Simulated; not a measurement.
# CdPd3 (R-3m): charge-density difference against the sublattices from a Python script

The task is a charge-density difference against the sublattices, for CdPd3 (R-3m).

Computed with an electronic-structure code through its Python package. Level of theory: DFT LDA, plane waves, PAW.

## 1. The structure

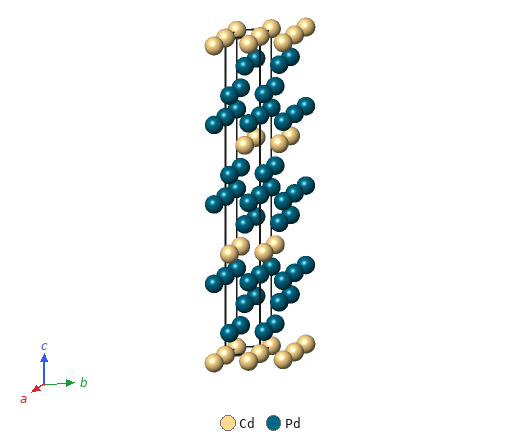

The structure that the script starts from, seen slightly off an axis (cadmium orange, palladium blue). 2×2×1 cells are drawn. The cell is the conventional one. Atoms on cell faces are repeated.

The script holds or builds the structure itself.

## 2. Script

File cdpd3.py:

```python
"""Density of CdPd3 less that of its sublattices."""

import dft as az
import numpy as np

vectors0 = np.array([
    [1.457405, 0.841433, 9.013926],
    [-1.457405, 0.841433, 9.013926],
    [0.0, -1.682866, 9.013926],
])
sites = [
    ("Cd", [0.0, 0.0, 0.0]),
    ("Pd", [0.249379, 0.249379, 0.249379]),
    ("Pd", [0.5, 0.5, 0.5]),
    ("Pd", [0.750621, 0.750621, 0.750621]),
]


def build(cell):
    crystal = az.Crystal(lattice=az.Lattice.of(cell))
    for symbol, position in sites:
        crystal = crystal.atom(symbol, position)
    return crystal


def main() -> None:
    # one cutoff and one grid for all runs, so that the fields can be subtracted
    def solve(crystal):
        return (
            crystal.calculation()
            .functional("lda")
            .occupations(az.OccupationsMethod.COLD, width=0.1)
            .scf(tolerance=1e-10)
            .basis(460, grid_basis="typed")
            .kpoints(9, 9, 9)
            .density()
            .run(threads=1)
        )


    whole = solve(build(vectors0))
    difference = whole.density().channels[0].density_e_per_ang3.copy()
    binding = whole.report["free_energy_ev"]
    for element in ["Cd", "Pd"]:
        part = az.Crystal(lattice=az.Lattice.of(vectors0))
        for symbol, position in sites:
            if symbol == element:
                part = part.atom(symbol, position)
        alone = solve(part)
        difference -= alone.density().channels[0].density_e_per_ang3
        binding -= alone.report["free_energy_ev"]
        print(f"{element} sublattice: {alone.report['n_electrons']:g} electrons, {alone.report['n_iterations']} iterations")

    voxel = abs(np.linalg.det(vectors0)) / difference.size
    print(f"energy of the crystal less its unpolarised sublattices: {binding / len(sites):.4f} eV/atom")
    print(f"net charge of the difference {difference.sum() * voxel:.5f} e, charge rearranged {0.5 * np.abs(difference).sum() * voxel:.3f} e")
    print(f"extremes {difference.min():.4f} and {difference.max():.4f} e/A^3")
    for (symbol, position) in sites:
        index = tuple(int(round(p * n)) % n for p, n in zip(position, difference.shape))
        print(f"  change of the pseudo-density at the grid point nearest {symbol}: {difference[index]:+.4f} e/A^3")


if __name__ == "__main__":
    main()
```

## 3. The input behind the calls

The package turns the script's settings into the engine's input (first run):

```yaml
crystal:
  lattice:
    - [1.457405, 0.841433, 9.013926]
    - [-1.457405, 0.841433, 9.013926]
    - [0.0, -1.682866, 9.013926]
  atoms:
    - { symbol: Cd, position: [0.0, 0.0, 0.0] }
    - { symbol: Pd, position: [0.249379, 0.249379, 0.249379] }
    - { symbol: Pd, position: [0.5, 0.5, 0.5] }
    - { symbol: Pd, position: [0.750621, 0.750621, 0.750621] }
basis:
  ecutwfc: 460.0
  fft_grid_basis: typed
kpoints:
  mp_grid:
    grid: [9, 9, 9]
hamiltonian:
  xc: lda
scf:
  convergence:
    dr2_threshold: 1.0e-10
  occupations:
    method: cold
    width: 0.1
output:
  write_density: true
```

## 4. Launch

Run with:

```console
python cdpd3.py
```

What it wrote:

```text
Cd sublattice: 20 electrons, 8 iterations
Pd sublattice: 54 electrons, 12 iterations
energy of the crystal less its unpolarised sublattices: -0.7856 eV/atom
net charge of the difference 0.00000 e, charge rearranged 0.408 e
extremes -0.3128 and 0.0820 e/A^3
  change of the pseudo-density at the grid point nearest Cd: -0.0357 e/A^3
  change of the pseudo-density at the grid point nearest Pd: -0.0069 e/A^3
  change of the pseudo-density at the grid point nearest Pd: +0.0073 e/A^3
  change of the pseudo-density at the grid point nearest Pd: -0.0069 e/A^3
```

Run time: 43 s. Hardware: 1 thread of Arm Neoverse N1, shared host; peak memory 0.63 GiB.

## 5. What changed from run to run

The engine's inputs for the other runs:

Run 2, against run 1:

```diff
@@ -8,3 +7,0 @@
-    - { symbol: Pd, position: [0.249379, 0.249379, 0.249379] }
-    - { symbol: Pd, position: [0.5, 0.5, 0.5] }
-    - { symbol: Pd, position: [0.750621, 0.750621, 0.750621] }
```

Run 3, against run 1:

```diff
@@ -7 +6,0 @@
-    - { symbol: Cd, position: [0.0, 0.0, 0.0] }
```

## 6. What the script built

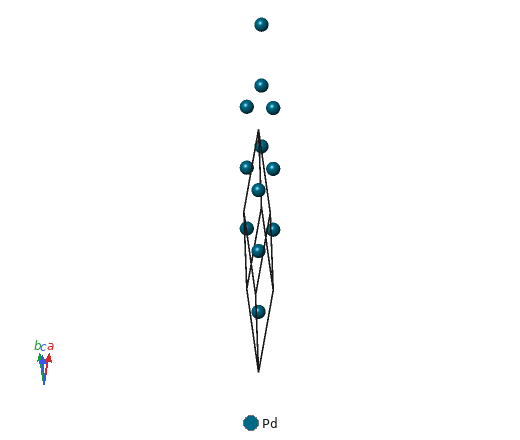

The cell of run 3 as the script built it (3 atoms; palladium blue).

## 7. The engine's runs

From the records of these 3 runs:

```csv
run,system,energy (eV/atom),volume (Å³/atom),SCF cycles,CPU time (s)
1,CdPd3 (4 atoms),-7162.9769,16.58,11,20
2,Cd (1 atom),-8117.3732,66.32,8,5.6
3,Pd (3 atoms),-6843.7973,22.11,12,16
```

Energies are free energies F = E - TS of the smeared occupations. Totals carry meaning only in balanced differences at one level of theory.

## 8. Results

| quantity | value |
| --- | --- |
| crystal less its sublattices | -0.7856 eV/atom |
| runs compared | 3 |

What this shows: All 3 runs converged (8 to 12 cycles). Reading the output:
- For a metal this k-point mesh is coarse: on a finer one energies can move by several to tens of meV an atom and pressures by half a GPa or more, differences at one mesh by less.
- Densities and potentials on the grid are those of the valence electrons, and inside the cores they hang on the potentials used.
- This cell is a computed structure, which may not be the phase found in nature.
- Charge moved counts every rearrangement, bonding and polarisation too, and is no transfer between atoms; the bare sublattices are artificial references.
